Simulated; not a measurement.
# YbFeSi (P4/nmm): the equilibrium volume

Aim: the volume at which the pressure of YbFeSi (P4/nmm) vanishes.

Method: DFT PBEsol, scalar-relativistic, plane waves, PAW.

2 further runs of the same task are left out: 2 that didn't finish. Runs told in other sessions of the task aren't counted.

## Step 1: The structure to begin with

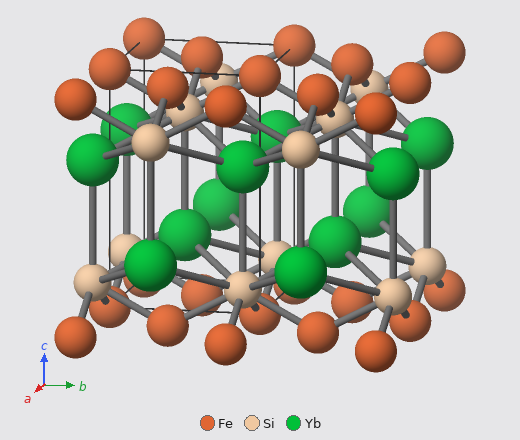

Start, viewed slightly off an axis; iron orange, silicon light orange, ytterbium green. 2×2×1 cells are drawn. Atoms on the faces are drawn again on the opposite ones.

Coordinates:

```
CELL_PARAMETERS angstrom
4.11950 0.00000 0.00000
0.00000 4.11950 0.00000
0.00000 0.00000 6.49596
ATOMIC_POSITIONS crystal
Fe 0.00000 0.00000 0.00000
Fe 0.50000 0.50000 0.00000
Si 0.00000 0.50000 0.83309
Si 0.50000 0.00000 0.16691
Yb 0.00000 0.50000 0.31793
Yb 0.50000 0.00000 0.68207
```

The moments start at Fe 2.50 μB.

## Step 2: The first run (PBEsol, 4×4×4 mesh)

Input file input.yaml:

```yaml
crystal:
  lattice:
    - [4.11950196, 0.0, 0.0]
    - [0.0, 4.11950196, 0.0]
    - [0.0, 0.0, 6.49596015]
  atoms:
    - { symbol: Fe, position: [0.0, 0.0, 0.0], spin: 2.5 }
    - { symbol: Fe, position: [0.5, 0.5, 0.0], spin: 2.5 }
    - { symbol: Si, position: [0.0, 0.5, 0.83309] }
    - { symbol: Si, position: [0.5, 0.0, 0.16691] }
    - { symbol: Yb, position: [0.0, 0.5, 0.317926] }
    - { symbol: Yb, position: [0.5, 0.0, 0.682074] }
basis:
  ecutwfc: 420
kpoints:
  mp_grid: { grid: [4, 4, 4] }
hamiltonian:
  xc: pbesol
scf:
  occupations: { method: gaussian, width: 0.1 }
  lower_state_search: "off"
output:
  forces: true
  stress: true
  eigenvalues: true
  populations: true
  hubbard: { sites: [{ species: Yb, l: f }] }
magnetization:
  spin_polarized: true
```

On the command line:

```sh
$ dft run input.yaml --threads 8 --pin off --max-ram 14336MiB --backend cpu --events-out ev --progress --plain --runs-dir out
```

Log:

```text
Warning: RAYON_NUM_THREADS=8 ignored (pool sized by the plan → 8); use --threads N
Yb: projections on atomic orbitals take those of the free atom [Kr 4d10] 4f14 5s2 5p6 5d0 6s2, of charge +0.00 (hamiltonian.pseudopotentials.projection_atoms); the dataset's partial waves leave at most 1.5e-4 of an orbital's norm unspanned inside its sphere
Engine: dft, aarch64-unknown-linux-gnu
Pseudopotentials: kind: paw
Pseudopotential: Fe, paw, valence charge 16, recommended cutoff 420 eV (normal), Fe.paw
Pseudopotential: Si, paw, valence charge 4, recommended cutoff 420 eV (normal), Si.paw
Pseudopotential: Yb, paw, valence charge 24, recommended cutoff 420 eV (normal), Yb.paw
Functional definition: PBEsol
  exchange = pbesol_x
  correlation = pbesol_c
Crystal: 6 atoms, lattice volume = 110.238 Å³
Basis set: ecut = 420 eV, 2149 PW (Γ), exchange–correlation on 60×60×90 points (8 copies of the dense FFT grid, shifted against one another)
Bands: 56, of which v1, the nominal top of the filled ones, is band 44 counted from 1 (43 counted from 0)
Symmetry: 16 space group operations
Space group: P4/nmm (ITA 129), of the structure as read, at distance tolerance 4.8e-5 Å
Magnetic group: BNS 129.411 (UNI 1071), of the structure as read, at distance tolerance 4.8e-5 Å
k-points: 18 of 64
Non-local potential: Fe, projectors of the file, l = 0: 3, l = 1: 2, l = 2: 3, l = 3: 1
Non-local potential: Si, projectors of the file, l = 0: 2, l = 1: 2, l = 2: 2
Non-local potential: Yb, projectors of the file, l = 0: 3, l = 1: 2, l = 2: 2, l = 3: 3
PAW form: soft (Blöchl's): semilocal exchange-correlation on the pseudo side does not see the compensation charge
PAW frozen core: Fe, regenerated for the run's functional, and the local potential with it (the file was generated under x = pbe(κ = 0.804, μ = 0.2195149727645171), c = pbe(β = 0.06672455060314922))
PAW frozen core: Si, regenerated for the run's functional, and the local potential with it (the file was generated under x = pbe(κ = 0.804, μ = 0.2195149727645171), c = pbe(β = 0.06672455060314922))
PAW frozen core: Yb, regenerated for the run's functional, and the local potential with it (the file was generated under x = pbe(κ = 0.804, μ = 0.2195149727645171), c = pbe(β = 0.06672455060314922))
PAW one-centre angular grid: Fe, 590 points (default); XC on 64 Gauss nodes
PAW one-centre angular grid: Si, 110 points (default); XC on 64 Gauss nodes
PAW one-centre angular grid: Yb, 590 points (default); XC on 64 Gauss nodes
Initial density: superposition of atomic densities (chi_scale 0.1, normalization cell)
Starting moments: Σ|m| = 5 μB on 2 of 6 sites
Initial wavefunctions: pseudopotential atomic-orbital guess
Functional: x = pbesol(κ = 0.804, μ = 0.12345679012345678), c = pbesol(β = 0.046)
SCF iter   1: F=—  HF=-37509.096565 eV  |F-HF|=—  |Δ(HF+E_count)|=         —  Δρ=3.32e-1 (↑2.18e-1 ↓3.32e-1)  dr2=4.18e2  dr2_m=1.08e1  M=0.876 μB ∫|m|=1.395 μB  β_m=0.30  ethr=3.10e-3  ⟨swp⟩=7.2  Hψ=9042  notcnv=0  defer=5
preconditioner: auto → Kerker (q_TF=auto, 2.628 Å⁻¹)  [metal: Δε(μ)=0.005 eV  Ē_g=8.635 eV  σ=0.100 eV  W_gap=0.03  n_scr=36 (ndim 8)  ℏωp=29.2 eV  f_vac=0.000  D(μ)=93.35/eV (n_scr^D=3532)]
spin=Collinear: Kerker preconditioning applied to the charge; magnetization (m = ρ↑ − ρ↓) channel mixes plain (no charge-response kernel on spin).
SCF iter   2: F=—  HF=-37559.897618 eV  |F-HF|=—  |Δ(HF+E_count)|=    5.08e1  Δρ=2.64e-1 (↑2.64e-1 ↓2.09e-1)  dr2=2.35e2  dr2_m=1.34e0  M=2.900 μB ∫|m|=3.042 μB  β_m=0.30  ethr=3.10e-3  ⟨swp⟩=4.9  Hψ=6080  notcnv=0  defer=102
SCF iter   3: F=—  HF=-37508.653836 eV  |F-HF|=—  |Δ(HF+E_count)|=    5.12e1  Δρ=9.76e-2 (↑8.73e-2 ↓9.76e-2)  dr2=2.78e1  dr2_m=1.27e0  M=1.516 μB ∫|m|=2.241 μB  β_m=0.30  ethr=3.10e-3  ⟨swp⟩=4.2  Hψ=5594  notcnv=0  defer=187
SCF iter   4: F=—  HF=-37500.212708 eV  |F-HF|=—  |Δ(HF+E_count)|=    8.44e0  Δρ=7.86e-2 (↑7.86e-2 ↓6.56e-2)  dr2=1.48e1  dr2_m=1.11e0  M=1.290 μB ∫|m|=1.947 μB  β_m=0.30  ethr=3.10e-3  ⟨swp⟩=4.5  Hψ=5608  notcnv=0  defer=203
SCF iter   5: F=—  HF=-37610.251687 eV  |F-HF|=—  |Δ(HF+E_count)|=    1.10e2  Δρ=8.93e-1 (↑8.64e-1 ↓8.93e-1)  dr2=3.20e3  dr2_m=3.36e0  M=0.450 μB ∫|m|=0.478 μB  β_m=0.30  ethr=3.10e-3  ⟨swp⟩=9.9  Hψ=7272  notcnv=0  defer=217
SCF iter   6: F=—  HF=-37498.802796 eV  |F-HF|=—  |Δ(HF+E_count)|=    1.11e2  Δρ=6.54e-2 (↑6.03e-2 ↓6.54e-2)  dr2=1.36e1  dr2_m=1.70e-1  M=0.951 μB ∫|m|=1.461 μB  β_m=0.30  ethr=3.10e-3  ⟨swp⟩=4.9  Hψ=6162  notcnv=0  defer=113
SCF iter   7: F=—  HF=-37500.384219 eV  |F-HF|=—  |Δ(HF+E_count)|=    1.58e0  Δρ=6.78e-2 (↑6.78e-2 ↓6.64e-2)  dr2=1.83e1  dr2_m=6.21e-2  M=1.076 μB ∫|m|=1.501 μB  β_m=1.00  ethr=3.10e-3  ⟨swp⟩=2.7  Hψ=3549  notcnv=0  defer=183
SCF iter   8: F=—  HF=-37498.232742 eV  |F-HF|=—  |Δ(HF+E_count)|=    2.15e0  Δρ=4.04e-2 (↑3.67e-2 ↓4.04e-2)  dr2=6.25e0  dr2_m=6.59e-2  M=0.700 μB ∫|m|=1.239 μB  β_m=0.30  ethr=3.10e-3  ⟨swp⟩=3.1  Hψ=3926  notcnv=0  defer=196
SCF iter   9: F=—  HF=-37499.911800 eV  |F-HF|=—  |Δ(HF+E_count)|=    1.68e0  Δρ=5.26e-2 (↑5.26e-2 ↓5.02e-2)  dr2=1.09e1  dr2_m=3.02e-2  M=0.764 μB ∫|m|=1.228 μB  β_m=1.00  ethr=3.10e-3  ⟨swp⟩=2.8  Hψ=3574  notcnv=0  defer=191
SCF iter  10: F=—  HF=-37498.390381 eV  |F-HF|=—  |Δ(HF+E_count)|=    1.52e0  Δρ=4.31e-2 (↑4.31e-2 ↓4.22e-2)  dr2=8.25e0  dr2_m=2.64e-3  M=0.726 μB ∫|m|=1.153 μB  β_m=0.30  ethr=3.10e-3  ⟨swp⟩=2.4  Hψ=3288  notcnv=0  defer=199
[... 2 lines left out ...]
spin-set hold released at iteration 11 (site moments contracting): the magnetisation degrees of freedom join the quasi-Newton model from the next iteration; the mixer history was flushed
[... 17 lines left out ...]
SCF iter  29: F=—  HF=-37496.921933 eV  |F-HF|=—  |Δ(HF+E_count)|=   1.00e-4  Δρ=4.12e-4 (↑2.24e-4 ↓4.12e-4)  dr2=3.89e-4  dr2_m=2.15e-5  M=0.030 μB ∫|m|=0.037 μB  β_m=0.83  ethr=3.93e-7  ⟨swp⟩=2.0  Hψ=2483  notcnv=0  defer=185
SCF iter  30: F=—  HF=-37496.921931 eV  |F-HF|=—  |Δ(HF+E_count)|=   2.27e-6  Δρ=2.01e-4 (↑2.01e-4 ↓1.96e-4)  dr2=1.37e-4  dr2_m=5.72e-6  M=0.016 μB ∫|m|=0.019 μB  β_m=0.92  ethr=3.93e-7  ⟨swp⟩=1.7  Hψ=2039  notcnv=0  defer=185
SCF iter  31: F=—  HF=-37496.921943 eV  |F-HF|=—  |Δ(HF+E_count)|=   1.16e-5  Δρ=2.38e-4 (↑2.38e-4 ↓2.05e-4)  dr2=2.07e-4  dr2_m=4.84e-7  M=0.002 μB ∫|m|=0.002 μB  β_m=0.77  ethr=1.56e-7  ⟨swp⟩=1.8  Hψ=2598  notcnv=0  defer=185
SCF iter  32: F=—  HF=-37496.921932 eV  |F-HF|=—  |Δ(HF+E_count)|=   1.06e-5  Δρ=9.39e-5 (↑9.39e-5 ↓7.57e-5)  dr2=3.30e-5  dr2_m=1.85e-7  M=-0.002 μB ∫|m|=0.003 μB  β_m=0.64  ethr=1.56e-7  ⟨swp⟩=1.9  Hψ=2244  notcnv=0  defer=185
SCF iter  33: F=—  HF=-37496.921921 eV  |F-HF|=—  |Δ(HF+E_count)|=   1.10e-5  Δρ=2.54e-5 (↑2.54e-5 ↓2.09e-5)  dr2=2.62e-6  dr2_m=1.25e-8  M=0.001 μB ∫|m|=0.001 μB  β_m=0.82  ethr=3.75e-8  ⟨swp⟩=1.7  Hψ=2188  notcnv=0  defer=182
SCF iter  34: F=—  HF=-37496.921921 eV  |F-HF|=—  |Δ(HF+E_count)|=   8.07e-8  Δρ=2.47e-5 (↑2.47e-5 ↓2.36e-5)  dr2=2.45e-6  dr2_m=2.30e-9  M=0.000 μB ∫|m|=0.000 μB  β_m=0.82  ethr=2.98e-9  ⟨swp⟩=1.9  Hψ=2569  notcnv=0  defer=182
SCF iter  35: F=—  HF=-37496.921921 eV  |F-HF|=—  |Δ(HF+E_count)|=   1.55e-7  Δρ=6.72e-6 (↑6.50e-6 ↓6.72e-6)  dr2=2.25e-7  dr2_m=1.56e-10  M=0.000 μB ∫|m|=0.000 μB  β_m=0.76  ethr=2.78e-9  ⟨swp⟩=1.1  Hψ=1855  notcnv=0  defer=182
iter 36 did not close the SCF: its close was put off for a magnetic moment that had not settled (scf_convergence_deferred on its scf_iter line)
SCF iter  36: F=-37496.921921 eV  HF=-37496.921921 eV  |F-HF|=1.05e-7  |Δ(HF+E_count)|=   1.24e-8  Δρ=4.55e-6 (↑4.55e-6 ↓4.08e-6)  dr2=9.26e-8  dr2_m=1.50e-10  M=0.000 μB ∫|m|=0.000 μB  β_m=0.64  ethr=1.14e-10  ⟨swp⟩=12.0  Hψ=10901  notcnv=0
SCF iter  37: F=-37496.921921 eV  HF=-37496.921921 eV  |F-HF|=7.71e-10  |Δ(HF+E_count)|=   3.79e-9  Δρ=5.92e-7 (↑3.73e-7 ↓5.92e-7)  dr2=6.49e-10  dr2_m=4.03e-11  M=0.000 μB ∫|m|=0.000 μB  ethr=1.05e-10  ⟨swp⟩=3.0  Hψ=6964  notcnv=0
WARN: the starting moments were not kept: the SCF closed with an absolute magnetisation of 5.2e-5 μB, where they sum to 5 μB in size (2 sites). That is at most 0.1 of that sum. Measured as dr2_m measures the in/out step, that magnetisation stands 7.9e-10 eV from none, at or under the dr2_threshold of 1.0e-7 eV: it is no larger than a step whose dr2_m would equal this threshold. The system may hold no moment; this SCF shows only that its start led to no more than that. To try another start: raise the starting moments (crystal.atoms[].spin, magnetization.per_species, magnetization.initial_magnetization, or on a non-collinear deck that types none of these the spinor_matrix: blocks that start its atoms; where the total moment is fixed, keep their sum and leave initial_magnetization as it is; typed ones take the place of any that the run laid by itself, positive ones on a crystal's lanthanoids without a Hubbard term where scf.initial_density.shell_occupations: [] is typed) or, if the notice of its spin-set hold's release reads "site moments contracting" or "site moments show no strong build", lengthen the hold (scf.mixing.spin_hold: { on: { confirm: 4 } }). Each may lead to a state that holds a moment. A second SCF, from the converged charge density, with the starting moments and any scf.initial_density.shell_occupations laid on it anew, would have followed, and was not run: the deck does not ask for one (magnetization.retry_lost_moments is false, the default). To let it run, set magnetization.retry_lost_moments: true and run the deck again, where that key's refused combinations let it; where memory then withholds it, that run's warning says so.
SCF 1 converged in 37 iterations: F = -37496.921921 eV  dr2 = 6.49e-10
SCF converged after 37 iterations
Magnetization: 0.0000 μB (44.0000 up, 44.0000 down)
Absolute magnetization: 0.0001 μB (∫|ρ↑−ρ↓|, with the PAW one-centre terms)
Spin contamination: 0.0000 ħ² per cell (⟨S²⟩ above its minimum at these occupations)
Per-site moments (μB) at R_I (Å): [(1.3272916439525444e-5, 0.9601731242911404), (1.327291643933326e-5, 0.9601731242911404), (-9.912922029628226e-7, 0.9601731242911404), (-9.91292203304601e-7, 0.9601731242911404), (6.03128704345381e-6, 1.2031832472395567), (6.0312870435284095e-6, 1.2031832472395567)]
Free energy (F): -37496.921921 eV
Harris-Foulkes:  -37496.921921 eV  (|F-HF|=7.71e-10)
Internal energy: -37496.879726 eV  (E = F + TS)
E sigma→0 (E₀):  -37496.900823 eV
Entropy (-TS):   -0.042195 eV (-7.033 meV/atom)
Fermi energy:    13.109720 eV
--- Per-component energies (eV) ---
  E_band       = -396.079285
  E_kinetic    = 1516.224138
  E_local      = -18138.626998  (includes V_loc(G=0)·N_el)
  E_nonlocal   = 1572.989586
  E_hartree    = 7908.732147
  E_xc         = -676.268043
  E_vxc        = -813.296346  (∫ρ·V_xc dr)
  E_paw        = -18128.047408  (= ΣΔE_a)
  E_vpaw       = -350.832096  (= ΣTr[D̂ρ^β])
  E_aug_tail   = 0.001818  (compensation charges beyond the density's cutoff)
  E_ewald      = -11554.564878
  E_core_change = 2.679913  (= ΣΔE_core)
  E_smearing   = -0.042195  (= −TS)
  E_closure    = -0.000000  (closes the sum)
  Σ components = -37496.921921   (vs F -37496.921921, Δ=0.00e0)
--- Forces (eV/Å), atoms counted from 1 ---
  atom   1  Fe     0.00000000     0.00000000    -0.00000000
  atom   2  Fe    -0.00000000     0.00000000     0.00000000
  atom   3  Si    -0.00000000     0.00000000    -0.03544570
  atom   4  Si     0.00000000     0.00000000     0.03544570
  atom   5  Yb     0.00000000     0.00000000    -0.13765023
  atom   6  Yb    -0.00000000     0.00000000     0.13765023
  max |Σ_I F_I| component: 2.78e-17 eV/Å
--- Stress (GPa, compression-positive) ---
       -8.167282      -0.000000       0.000000
       -0.000000      -8.167282      -0.000000
        0.000000      -0.000000      -5.063100
  P = ⅓ Tr σ = -7.1326 GPa (-71.326 kbar)
--- Band table (eV; the first three rows and the last of 36) ---
  k-point 0 ↑: bands = ["-72.9987", "-72.9908", "-39.3246", "-39.3246", "-39.2760", "-39.2760", "-39.0848", "-39.0716", "-38.1215", "-38.1092", "-10.5041", "-10.4570", "-10.4570", "-10.3827", "-10.3824", "-10.3824", "3.2406", "5.6127", "8.8460", "9.7291", "10.4984", "10.4984", "10.7509", "11.1246", "11.1246", "11.4968", "12.5096", "12.6248", "12.6248", "12.7205", "12.7205", "12.7289", "12.7425", "12.7487", "12.8091", "12.8261", "12.8446", "12.8446", "12.8476", "12.8476", "12.8981", "13.0578", "13.0578", "13.1038", "13.5536", "14.5643", "14.6729", "15.0127", "15.9712", "16.3651", "16.3651", "16.8948", "16.8948", "17.0727", "17.5908", "17.8085"]
  k-point 1 ↑: bands = ["-72.9987", "-72.9908", "-39.3246", "-39.3246", "-39.2760", "-39.2760", "-39.0848", "-39.0716", "-38.1202", "-38.1105", "-10.4964", "-10.4569", "-10.4569", "-10.3917", "-10.3825", "-10.3825", "3.3677", "5.4786", "8.7234", "9.6033", "10.5209", "10.5209", "10.7525", "11.0959", "11.0959", "11.6049", "12.6242", "12.6242", "12.6296", "12.7052", "12.7402", "12.7402", "12.7440", "12.7872", "12.7989", "12.8218", "12.8218", "12.8536", "12.8617", "12.8617", "12.9000", "13.0530", "13.0530", "13.2937", "13.5536", "13.7962", "14.3548", "15.1808", "15.9489", "15.9489", "16.8933", "17.0907", "17.3802", "17.3802", "18.0087", "18.0292"]
  k-point 2 ↑: bands = ["-72.9987", "-72.9908", "-39.3246", "-39.3246", "-39.2760", "-39.2760", "-39.0848", "-39.0716", "-38.1184", "-38.1123", "-10.4872", "-10.4568", "-10.4568", "-10.4023", "-10.3826", "-10.3826", "3.5193", "5.3067", "8.7205", "9.3777", "10.5460", "10.5460", "10.7542", "11.0642", "11.0642", "11.7373", "12.6237", "12.6237", "12.6605", "12.6916", "12.7546", "12.7582", "12.7582", "12.7767", "12.8192", "12.8192", "12.8595", "12.8595", "12.8698", "12.9019", "12.9216", "13.0483", "13.0483", "13.2767", "13.4572", "13.5536", "14.2022", "15.3451", "15.7004", "15.7004", "16.7624", "17.7389", "17.8002", "17.8002", "18.1047", "18.1605"]
  k-point 17 ↓: bands = ["-72.9947", "-72.9947", "-39.3318", "-39.3318", "-39.2713", "-39.2713", "-39.0766", "-39.0766", "-38.1132", "-38.1132", "-10.5321", "-10.5321", "-10.4321", "-10.4321", "-10.4281", "-10.4281", "5.7169", "5.7169", "8.2918", "8.2918", "10.2908", "10.2908", "11.0659", "11.0659", "11.8139", "11.8139", "12.2797", "12.2797", "12.5437", "12.5437", "12.6176", "12.6176", "12.7766", "12.7766", "12.7932", "12.7932", "12.7997", "12.7997", "12.8545", "12.8545", "12.8637", "12.8637", "12.9182", "12.9182", "12.9611", "12.9611", "13.8893", "13.8893", "14.1221", "14.1221", "17.5656", "17.5656", "19.1979", "19.1979", "19.4710", "19.4710"]
--- Löwdin populations: 6 sites ---
  site symbol       q [e]    m [muB]
     0     Fe     15.6484     0.0000
     1     Fe     15.6484     0.0000
     2     Si      4.0550    -0.0000
     3     Si      4.0550    -0.0000
     4     Yb     24.0667     0.0000
     5     Yb     24.0667     0.0000
  spilling = 0.005227 (of n_electrons = 88.000000)
--- Occupation matrices: 2 shells (Löwdin-built; ε = 2.00e-2, provisional) ---
  Yb4 f_4F: site group C4v (4mm)
  Yb4 f_4F up     Tr n = 6.8473  λ = 0.966 0.967 0.972 0.972 0.989 0.989 0.993  [7× z3 0.14 E(0.57)]
  Yb4 f_4F dn     Tr n = 6.8473  λ = 0.966 0.967 0.972 0.972 0.989 0.989 0.993  [7× z3 0.14 E(0.57)]
  Yb5 f_4F: site group C4v (4mm)
  Yb5 f_4F up     Tr n = 6.8473  λ = 0.966 0.967 0.972 0.972 0.989 0.989 0.993  [7× z3 0.14 E(0.57)]
  Yb5 f_4F dn     Tr n = 6.8473  λ = 0.966 0.967 0.972 0.972 0.989 0.989 0.993  [7× z3 0.14 E(0.57)]
  Tr n, λ and their labels are of the run-group-symmetrised matrices; stabiliser: 32 of 32 elements of G0×{1,Θ} (closed), max defect 3.0e-6 at τ = 4.2e-3
```

Wall time 7.3 s (8 threads of Arm Neoverse V2, shared host); peak memory 0.7 GiB.

In short: volume 18.373 Å³/atom, pressure -7.13 GPa, a metal on this mesh, no moment left.

(Part 1 of 3 ends here.)
